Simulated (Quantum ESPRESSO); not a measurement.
# Which axis? Three views of MnFeAs

MnFeAs (space group P4/nmm, No. 129), with a = 3.609 Å and c = 5.925 Å. This is the relaxed structure, by PBEsol in Quantum ESPRESSO.

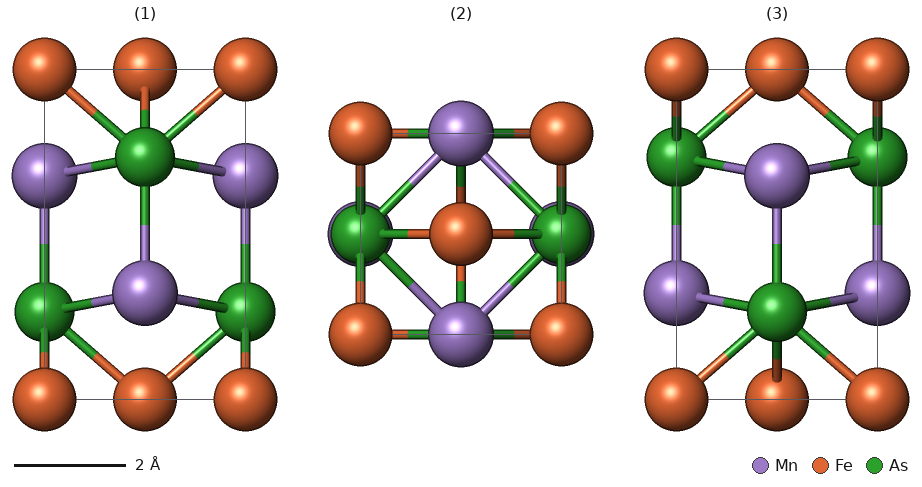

**Which panel looks down c?** Panel (2). Down c the outline of a tetragonal cell is a square, 3.61 Å on a side. The other two show rectangles of 3.61 by 5.93 Å.

Atoms that lie behind one another merge in such a view: the 18 balls drawn show at 12 places down a, 12 places down b and 9 places down c.

Run time: 7.6 min on 8 MPI ranks of Arm Neoverse V1, shared host (Quantum ESPRESSO's pw.x, cell relaxation, PBEsol, spin-polarised, MnFeAs, 6 atoms, k-mesh 6×6×4, cutoff 612.3 eV).

[This study's Quantum ESPRESSO runs used version 7.5.]
